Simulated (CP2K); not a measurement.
**CBr2F2 (SMILES FC(F)(Br)Br) at revPBE-D3(BJ)/TZV2P-MOLOPT-PBE-GTH (core potential)**

What is the vertical singlet–triplet gap of CBr2F2 at revPBE-D3(BJ)/TZV2P-MOLOPT-PBE-GTH (core potential)? 

Program for the calculation: CP2K 2026.2.

1 further run of the same task is left out (set aside as unsound or not needed).

**What was measured.**

From NIST CCCBDB, for the gas: dipole moment 0.66 D.

How close the calculation comes is told below.

**1. The molecule**

CBr2F2: 5 atoms, total charge 0, spin state singlet. SMILES: `FC(F)(Br)Br`. The shape is that of a PBE0-D4/def2-TZVP optimisation.

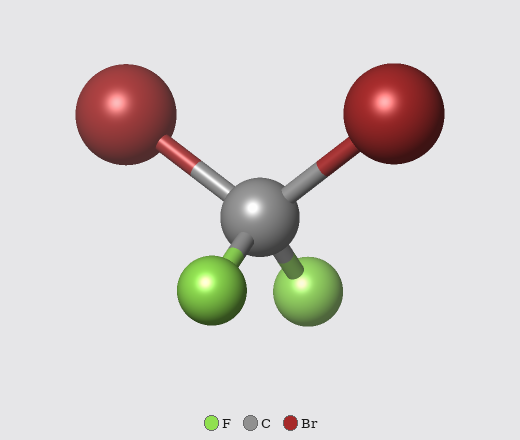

Viewed from a chosen angle; fluorine green, carbon grey, bromine red.

**2. The energy at revPBE-D3(BJ)/TZV2P-MOLOPT-PBE-GTH (core potential)**

Input file calc.inp:

```
&global
   project calc
   run_type ENERGY
   print_level MEDIUM
&end global

&force_eval
   method QUICKSTEP
   &dft
      basis_set_file_name BASIS_MOLOPT_UZH
      potential_file_name POTENTIAL_UZH
      &qs
         method GPW
         eps_default 1.0E-10
      &end qs
      # plane-wave cutoff in Ry
      &mgrid
         cutoff 400
         rel_cutoff 50
         ngrids 4
      &end mgrid
      # no periodic images
      &poisson
         periodic NONE
         poisson_solver MULTIPOLE
      &end poisson
      &scf
         scf_guess ATOMIC
         eps_scf 1.0E-06
         max_scf 100
         added_mos 3
         &diagonalization
            algorithm STANDARD
         &end diagonalization
         &mixing
            method DIRECT_P_MIXING
            alpha 0.4
         &end mixing
      &end scf
      &xc
         &xc_functional
            &pbe
               parametrization REVPBE
            &end pbe
         &end xc_functional
         &vdw_potential
            potential_type PAIR_POTENTIAL
            &pair_potential
               type DFTD3(BJ)
               parameter_file_name dftd3.dat
               reference_functional revPBE
               r_cutoff 15
            &end pair_potential
         &end vdw_potential
      &end xc
      &print
         &moments
            periodic F
            reference COM
            max_moment 1
         &end moments
         &mo ON
            energies T
            occupation_numbers T
            ndigits 6
            &each
               qs_scf 0
            &end each
            add_last NUMERIC
         &end mo
         &hirshfeld OFF
         &end hirshfeld
      &end print
   &end dft
   &subsys
      # box in angstrom
      &cell
         abc 8.9 9.7 9.6
         periodic NONE
      &end cell
      &coord
         UNIT bohr
         F     -1.8337902    -0.2142949     1.8638369
         C      0.0090707    -0.1655400     0.1717761
         F      1.7287215    -1.8545772     0.8439517
         Br    -1.3403827    -1.0605143    -3.1031193
         Br     1.5306782     3.1556537     0.1455089
      &end coord
      &topology
         &center_coordinates
         &end center_coordinates
      &end topology
      &kind F
         basis_set TZV2P-MOLOPT-PBE-GTH-q7
         potential GTH-PBE-q7
      &end kind
      &kind C
         basis_set TZV2P-MOLOPT-PBE-GTH-q4
         potential GTH-PBE-q4
      &end kind
      &kind Br
         basis_set TZV2P-MOLOPT-PBE-GTH-q7
         potential GTH-PBE-q7
      &end kind
   &end subsys
&end force_eval
```

The run is started by

```sh
$ OMP_NUM_THREADS=1 cp2k.psmp -i calc.inp > calc.out 2>&1
```

Output:

```text
CP2K| version string:                                       CP2K version 2026.2
[...]
 GLOBAL| Method name                                                        CP2K
[...]
 GLOBAL| Run type                                                         ENERGY
[...]
 DFT| Spin restricted Kohn-Sham (RKS) calculation                            RKS
 DFT| Multiplicity                                                             1
[...]
 DFT| Charge                                                                   0
[...]
 FUNCTIONAL| PBE:
[...]
 QS| Method:                                                                 GPW
[...]
 QS| Density cutoff [a.u.]:                                                200.0
[...]
 QS| Relative density cutoff [a.u.]:                                        25.0
[...]
                             - Atoms:                                          5
[...]
                             - Spherical basis functions:                    145
[...]
 Number of electrons:                                                         32
[...]
     1 P_Mix/Diag. 0.40E+00    0.8     0.72073074       -81.3221685462 -8.13E+01
[...]
    14 DIIS/Diag.  0.52E-06    0.8     0.00000051       -81.0802838711 -4.83E-12
  *** SCF run converged in    14 steps ***
[...]
  Overlap energy of the core charge distribution:               0.00000003241170
  Self energy of the core charge distribution:               -197.28025263541903
  Core Hamiltonian energy:                                     52.81614217803755
  Hartree energy:                                              79.73023159853264
  Exchange-correlation energy:                                -16.33511371526589
  Dispersion energy:                                           -0.01129132938491
  Total energy:                                               -81.08028387108794
[...]
                     Mulliken Population Analysis
 #  Atom  Element  Kind  Atomic population                           Net charge
       1     F        1          7.237746                             -0.237746
       2     C        2          3.317563                              0.682437
       3     F        1          7.237982                             -0.237982
       4     Br       3          7.103659                             -0.103659
       5     Br       3          7.103049                             -0.103049
 # Total charge                             32.000000                  0.000000
[...]
  Dipole moment [Debye]
    X=  0.1475352E-01 Y=  0.2023184E+00 Z= -0.2615713E+00  Total=      0.3310135
 ENERGY| Total FORCE_EVAL ( QS ) energy [hartree]            -81.080283871087943
[...]
```

It took 13 s on 1 thread of Arm Neoverse V2, shared host; peak memory 0.68 GiB.

**3. The triplet**

Input file run.inp:

```
&FORCE_EVAL
    METHOD QUICKSTEP
    &DFT
        BASIS_SET_FILE_NAME BASIS_MOLOPT_UZH
        POTENTIAL_FILE_NAME POTENTIAL_UZH
        CHARGE 0
        MULTIPLICITY 3
        UKS T
        # Quickstep
        &QS
            METHOD GPW
            EPS_DEFAULT 1.0E-10
        &END QS
        # plane-wave cutoff in Ry
        &MGRID
            CUTOFF 400
            REL_CUTOFF 50
            NGRIDS 4
        &END MGRID
        &POISSON
            PERIODIC NONE
            POISSON_SOLVER MULTIPOLE
        &END POISSON
        &SCF
            SCF_GUESS ATOMIC
            EPS_SCF 1.0E-06
            MAX_SCF 30
            &OT ON
                MINIMIZER DIIS
                PRECONDITIONER FULL_SINGLE_INVERSE
            &END OT
            &OUTER_SCF
                EPS_SCF 1.0E-06
                MAX_SCF 8
            &END OUTER_SCF
        &END SCF
        # functional
        &XC
            &XC_FUNCTIONAL
                &PBE
                    PARAMETRIZATION REVPBE
                &END PBE
            &END XC_FUNCTIONAL
            &VDW_POTENTIAL
                POTENTIAL_TYPE PAIR_POTENTIAL
                &PAIR_POTENTIAL
                    TYPE DFTD3(BJ)
                    PARAMETER_FILE_NAME dftd3.dat
                    REFERENCE_FUNCTIONAL revPBE
                    R_CUTOFF 15
                &END PAIR_POTENTIAL
            &END VDW_POTENTIAL
        &END XC
        # extra output
        &PRINT
            &MOMENTS
                PERIODIC F
                REFERENCE COM
                MAX_MOMENT 1
            &END MOMENTS
            &MO_CUBES
                NLUMO 1
                NHOMO -1
                WRITE_CUBE F
            &END MO_CUBES
            &HIRSHFELD OFF
            &END HIRSHFELD
        &END PRINT
    &END DFT
    # structure
    &SUBSYS
        # vacuum box
        &CELL
            ABC [angstrom] 8.9 9.7 9.6
            PERIODIC NONE
        &END CELL
        &COORD
            F     -0.970400    -0.113400     0.986300
            C      0.004800    -0.087600     0.090900
            F      0.914800    -0.981400     0.446600
            Br    -0.709300    -0.561200    -1.642100
            Br     0.810000     1.669900     0.077000
        &END COORD
        &TOPOLOGY
            &CENTER_COORDINATES
            &END CENTER_COORDINATES
        &END TOPOLOGY
        &KIND F
            BASIS_SET TZV2P-MOLOPT-PBE-GTH-q7
            POTENTIAL GTH-PBE-q7
        &END KIND
        &KIND C
            BASIS_SET TZV2P-MOLOPT-PBE-GTH-q4
            POTENTIAL GTH-PBE-q4
        &END KIND
        &KIND Br
            BASIS_SET TZV2P-MOLOPT-PBE-GTH-q7
            POTENTIAL GTH-PBE-q7
        &END KIND
    &END SUBSYS
&END FORCE_EVAL

&GLOBAL
    PROJECT run
    RUN_TYPE ENERGY
    PRINT_LEVEL MEDIUM
&END GLOBAL
```

The run is started by

```sh
$ OMP_NUM_THREADS=1 cp2k.psmp -i run.inp -o run.out
```

Output:

```text
CP2K| version string:                                       CP2K version 2026.2
[...]
 GLOBAL| Method name                                                        CP2K
[...]
 GLOBAL| Run type                                                         ENERGY
[...]
 DFT| Spin unrestricted (spin-polarized) Kohn-Sham calculation               UKS
 DFT| Multiplicity                                                             3
[...]
 DFT| Charge                                                                   0
[...]
 FUNCTIONAL| PBE:
[...]
 QS| Method:                                                                 GPW
[...]
 QS| Density cutoff [a.u.]:                                                200.0
[...]
 QS| Relative density cutoff [a.u.]:                                        25.0
[...]
                             - Atoms:                                          5
[...]
                             - Spherical basis functions:                    145
[...]
 Number of electrons:                                                         17
[...]
     1 OT DIIS     0.80E-01    1.2     0.04767395       -79.2249725108 -7.92E+01
[...]
    10 OT DIIS     0.80E-01    1.4     0.00000074       -80.9167279126 -1.28E-09
  *** SCF run converged in    10 steps ***
[...]
  Overlap energy of the core charge distribution:               0.00000003241171
  Self energy of the core charge distribution:               -197.28025263541903
  Core Hamiltonian energy:                                     53.10415732599200
  Hartree energy:                                              79.63094438831526
  Exchange-correlation energy:                                -16.36028569445311
  Dispersion energy:                                           -0.01129132940199
  Total energy:                                               -80.91672791255516
[...]
                     Mulliken Population Analysis
 #  Atom  Element  Kind  Atomic population (alpha,beta) Net charge  Spin moment
       1     F        1         3.640305     3.629927    -0.270232     0.010378
       2     C        2         1.840610     1.480869     0.678520     0.359741
       3     F        1         3.640350     3.629998    -0.270348     0.010352
       4     Br       3         3.939319     3.129565    -0.068884     0.809754
       5     Br       3         3.939416     3.129640    -0.069056     0.809775
 # Total charge and spin       17.000000    15.000000    -0.000000     2.000000
[...]
  Dipole moment [Debye]
    X=  0.6317724E-02 Y=  0.8286033E-01 Z= -0.1164497E+00  Total=      0.1430604
[...]
 HOMO - LUMO gap [eV] :    0.402132
 ENERGY| Total FORCE_EVAL ( QS ) energy [hartree]            -80.916727912555160
[...]
```

Run time: 98 s. Hardware: 1 thread of Arm Neoverse V2, shared host; peak memory 0.86 GiB.

**4. What came out**

Level: revPBE-D3(BJ)/TZV2P-MOLOPT-PBE-GTH (core potential).

```
                                        quantity          value
                           singlet: total energy   -81.08028 Eh
                          singlet: dipole moment         0.33 D
                            singlet: HOMO energy       -7.15 eV
                            singlet: LUMO energy       -2.58 eV
                          singlet: HOMO–LUMO gap        4.56 eV
                      singlet: dispersion energy  -29.65 kJ/mol
                           triplet: total energy   -80.91673 Eh
                          triplet: dipole moment         0.14 D
     triplet: HOMO energy (highest over α and β)       -2.74 eV
                      triplet: dispersion energy  -29.65 kJ/mol
                                   triplet: ⟨S²⟩          2.004
vertical energy of the triplet above the singlet       4.451 eV
```

What this shows: At this shape the triplet lies 4.45 eV (429 kJ/mol) above the singlet. At revPBE-D3(BJ)/TZV2P-MOLOPT-PBE-GTH: The measured dipole moment is 0.66 D (NIST CCCBDB); the computed value is 0.33 D (50 %) too low.
